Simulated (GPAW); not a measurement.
Consider ZnCdSe2 (P3m1).

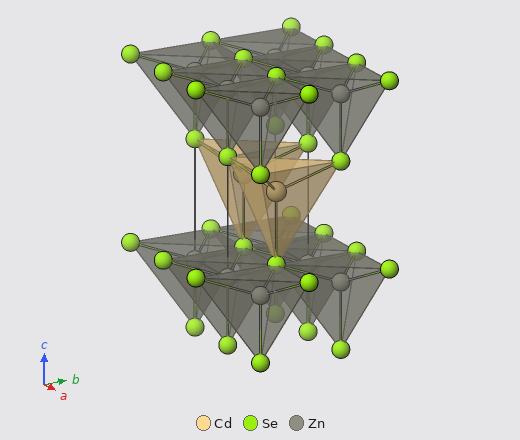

The structure (cadmium orange, selenium green, zinc grey). 2×1×1 cells are drawn. Some periodic images of atoms are drawn too.

```xyz
4
Lattice="4.2250 0.0000 0.0000 -2.1125 3.6589 0.0000 0.0000 0.0000 6.9253" Properties=species:S:1:pos:R:3 pbc="T T T"
Cd    2.1125    1.2196    3.4428
Se    0.0000    0.0000    4.4474
Se    2.1125    1.2196    0.7517
Zn    0.0000    0.0000    0.0009
```

Absorber: atom 3, with 3 Zn at 2.55 Å and 1 Cd at 2.69 Å (distorted tetrahedral, site symmetry 3m). Method: GPAW, LDA, full core hole (charged cell), 12-atom cell with 7.3 Å between holes, 3×3×3 k points, dipole transitions, Gaussian full width 2.33 eV up to 4 eV, rising linearly to 3.5 eV at 25 eV.

**Question.** Where do the maxima of the Se K edge fall?

Main maxima up to 30 eV above the zero (height): 3.4 eV (1.45), 6.4 eV (1.50), 17.2 eV (1.02) and 24.0 eV (0.97). A K edge sees empty p states on the absorber. 

The Se K spectrum (energy from the lowest empty level; intensity scaled to a mean of 1 over the first 20 eV; polarised curves are means over the symmetry-equivalent atoms):

| E (eV) | isotropic | ε ⊥ c | ε ∥ c |
| --- | --- | --- | --- |
| -2.0 | 0.00 | 0.00 | 0.00 |
| -0.5 | 0.02 | 0.02 | 0.02 |
| 1.0 | 0.39 | 0.40 | 0.36 |
| 2.5 | 1.27 | 1.25 | 1.30 |
| 4.0 | 1.43 | 1.48 | 1.32 |
| 5.5 | 1.46 | 1.56 | 1.26 |
| 7.0 | 1.45 | 1.43 | 1.48 |
| 8.5 | 1.06 | 1.08 | 1.02 |
| 10.0 | 0.77 | 0.76 | 0.80 |
| 11.5 | 0.68 | 0.64 | 0.77 |
| 13.0 | 0.82 | 0.82 | 0.81 |
| 14.5 | 0.89 | 0.97 | 0.74 |
| 16.0 | 0.98 | 1.03 | 0.86 |
| 17.5 | 1.02 | 1.02 | 1.01 |
| 19.0 | 0.91 | 0.91 | 0.91 |
| 20.5 | 0.85 | 0.88 | 0.81 |
| 22.0 | 0.90 | 0.90 | 0.92 |
| 23.5 | 0.97 | 0.94 | 1.02 |
| 25.0 | 0.96 | 0.93 | 1.00 |
| 26.5 | 0.91 | 0.86 | 1.01 |
| 28.0 | 0.95 | 0.87 | 1.13 |
| 29.5 | 1.03 | 0.96 | 1.18 |
| 31.0 | 1.03 | 1.03 | 1.03 |

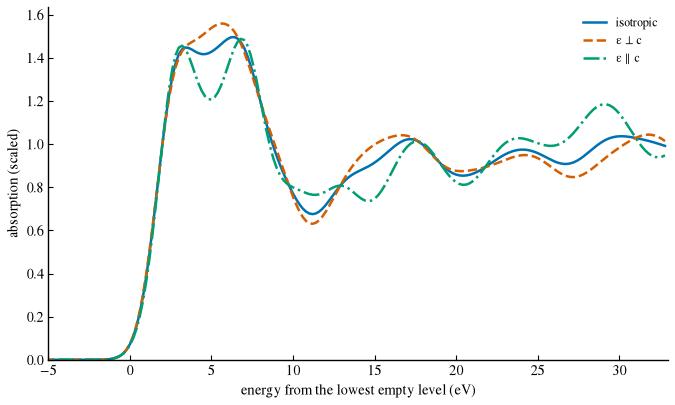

The Se K edge.

The script folds with a Gaussian, whereas the core hole's own line is a Lorentzian, so the onset is too steep and the first peak too high. The crystal has 2 inequivalent Se sites and not all are shown here, while a measurement adds them all. The mesh is coarse (0.35 Å⁻¹ between points), so small maxima may be mesh ripples. The structure is a computed Materials Project entry and may be a hypothetical form.

Run times and hardware (GPAW, LDA, ZnCdSe2, cutoff 430 eV), all on 4 MPI ranks of Intel Xeon Platinum 8488C (Sapphire Rapids), shared host:

| run | atoms | k-mesh | spectrum's k-mesh | empty bands | core hole | wall time |
| --- | --- | --- | --- | --- | --- | --- |
| SCF | 4 | 7×7×4 | – | – | – | 13 s |
| core-level spectrum | 12 | 3×3×3 | 3×3×3 | 193 | FCH | 2.3 min |

[Banner, clock and machine lines of the logs are left out without a mark of their own.]

[Logs are printed without paths, hosts, clocks, repeated set-up lines and the standing remarks that a program may print on its own settings, such as how far it seeks lower states.]

[Hosts, paths, dates, database ids (printed as entryN), source tags and the programs' standing remarks are cut or masked in the printed files.]

[Lists of maxima count a maximum above −3 eV only where it reaches 4 % of the highest in the window and stands out from its surroundings by 2 % of it (1.5 % where it reaches 55 %); shoulders and weaker maxima are passed over, and of the rest the first, up to two pre-edge ones and the few strongest are named.]
